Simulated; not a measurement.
# MnO₂: density of states by spin

MnO₂ (space group P6₃/mmc, No. 194), with a = 2.855 Å and c = 10.222 Å. Calculated with the LDA+U functional (a plane-wave cutoff of 420 eV and 18 × 18 × 4 k-points); the density of states was taken on 24 × 24 × 6 k-points. An effective U acts on Mn d (3.9 eV). Moments: Mn 2.7 μB, all in one direction; whether another order lies lower isn't shown here.

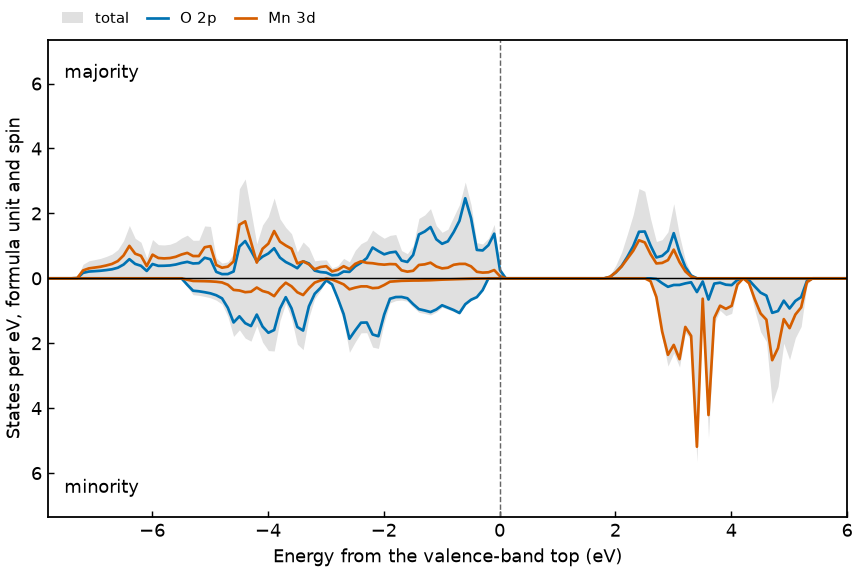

The net spin moment, the surplus of filled majority states, is 3.00 μB per formula unit. The gap is 1.9 eV wide, both spins counted. Averaged over filled and empty states, the Mn 3d states of the two spins are centred at −3.3 and 2.0 eV, an exchange splitting of 5.3 eV, to which U adds.

The run (SCF and DOS, LDA+U, spin-polarised, MnO2, 6 atoms, k-mesh 18×18×4, cutoff 420 eV, dense mesh 24×24×6) took 26 s on 4 threads of Arm Neoverse V2, shared host.
